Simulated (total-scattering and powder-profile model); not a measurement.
# RbSi: one structure, two pair distribution functions

RbSi, tetragonal, space group I4₁/acd (No. 142); a = 10.975 Å and c = 17.863 Å (computed by DFT). Both functions were computed from this structure, cut at Q = 40 Å⁻¹.

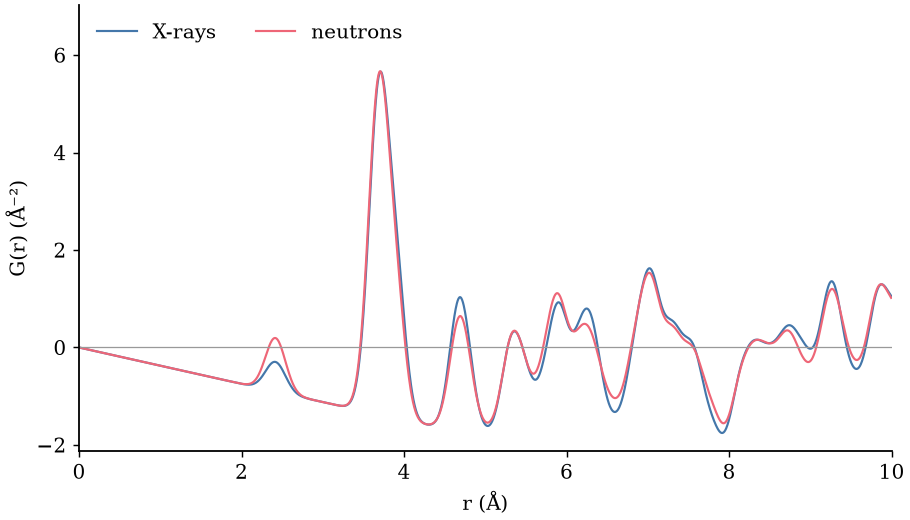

Every pair of atoms contributes at the same distance to both curves, but not with the same weight, since it counts by the product of what both atoms scatter. Rb–Rb pairs, nearest at 3.70 Å, have a weight of 2.11 with X-rays and 1.59 with neutrons (1 would be a pair of average scatterers). X-rays weigh atoms by their electrons (Rb 37 and Si 14), neutrons by nuclear scattering lengths (Rb 7.1 fm and Si 4.1 fm). Whether RbSi takes this structure at room conditions isn't tested here.
